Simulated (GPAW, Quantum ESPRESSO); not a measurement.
A computed C K-edge spectrum of one site in a crystal of C and Hf, with its zero at a photon energy of about 278.1 eV (raw 284.8 eV, less 6.7 eV of added terms; LDA puts this hole about 3 eV below PBE, itself good to a few eV). Method: Quantum ESPRESSO XSpectra, LDA, excited-electron core hole (neutral cell) in a small cell, dipole transitions, broadening that rises with energy, without spin-orbit coupling.

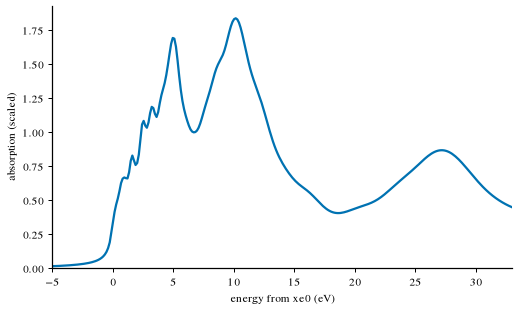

Energy from the energy zero of the input (xe0, at the border of filled and empty states); intensity scaled to a mean of 1 over the first 20 eV.

The database entry behind the starting cell differs from later determinations by our own check (about 0.2 % long), so it need not match the best structure at ambient conditions.

Which coordination does this site have?

A K edge sees empty p states; the first features are C p mixed into the empty d states of the Hf neighbours, and the broad ones above probably into the cations' higher empty bands. It is atom 2 of HfC (Fm-3m), with 6 Hf at 2.33 Å (octahedral, site symmetry m-3m). Its main maxima below 24 eV lie at 1.6 eV (0.83), 2.5 eV (1.08), 3.2 eV (1.19), 5.0 eV (1.69) and 10.2 eV (1.84). A near-edge spectrum doesn't fix the structure by itself; it is matched against candidates. The structure is a published determination, not relaxed.

What the underlying runs cost (LDA, HfC, cutoff 46 Ry), on shared hosts:

| program | run | atoms | k-mesh | core hole | hardware | wall time |
| --- | --- | --- | --- | --- | --- | --- |
| Quantum ESPRESSO's pw.x | SCF | 2 | 10×10×10 | – | 4 MPI ranks of Arm Neoverse V1 | 6.6 s |
| Quantum ESPRESSO's pw.x | SCF | 16 | 5×5×5 | XCH | 4 MPI ranks of Arm Neoverse V1 | 89 s |
| Quantum ESPRESSO's xspectra.x | a stored spectrum broadened anew | 16 | 6×6×6 | XCH | 1 thread of Arm Neoverse V1 | 3.1 s |

Each time is that of one step. Some steps read the files of earlier runs, which need not all be listed here.

[Hosts, paths, dates, database ids (printed as entryN), source tags and the programs' standing remarks are cut or masked in the printed files.]

[Lists of maxima count a maximum above −3 eV only where it reaches 4 % of the highest in the window and stands out from its surroundings by 2 % of it (1.5 % where it reaches 55 %); shoulders and weaker maxima are passed over, and of the rest the first, up to two pre-edge ones and the few strongest are named.]

[This study's Quantum ESPRESSO runs used version 7.5.]
